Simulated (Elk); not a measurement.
# How much light BaO reflects

BaO, cubic, space group Fm3̄m (No. 225); a = 5.523 Å. The run used PBEsol and spin–orbit coupling in Elk, for independent particles, on a mesh of 15 × 15 × 15 k-points, with Lorentzian lines of 0.20 eV full width, widened afterwards by a Gaussian of 0.39 eV to dampen the ripples of the k-mesh. The curve follows from the dielectric function.

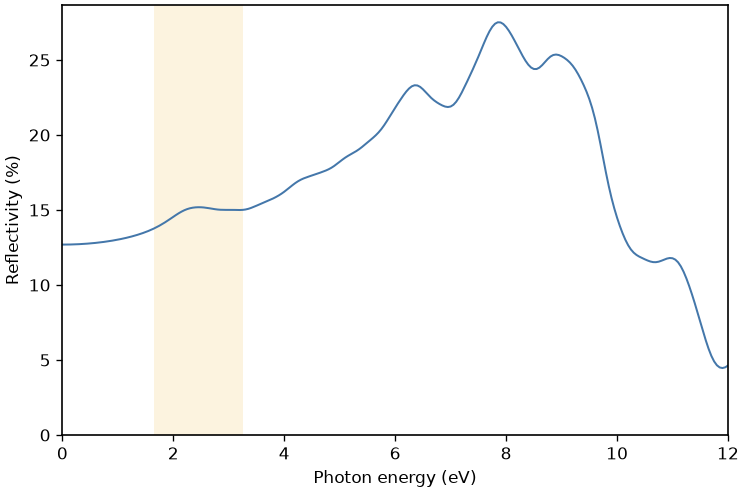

At normal incidence a surface in air reflects 13.0 % of light of 1.0 eV. In the range shown reflectivity peaks at 7.9 eV with 28 %. Visible light is shaded.

Small bumps, above all near the onset, can be left over from the k-mesh. The attraction between electron and hole is left out; it would move strength to lower energies. Local fields are left out too. Since PBEsol tends to underestimate gaps, a measured spectrum probably starts at higher energy, and what the run absorbs below the true gap is an error of the functional.

Unless a measurement is named, the values are calculated.

Measured cost of this study's runs, whether or not they are used above (Elk, PBEsol, LAPW, spin-orbit, BaO, 2 atoms, k-mesh 15×15×15), all on 4 threads of Intel Xeon 6975P-C (Granite Rapids), shared host:

| run | wall time |
| --- | --- |
| SCF | 7 min |
| independent-particle spectrum | 20 s |

Each time is that of one step. Some steps read the files of earlier runs, which need not all be listed here.
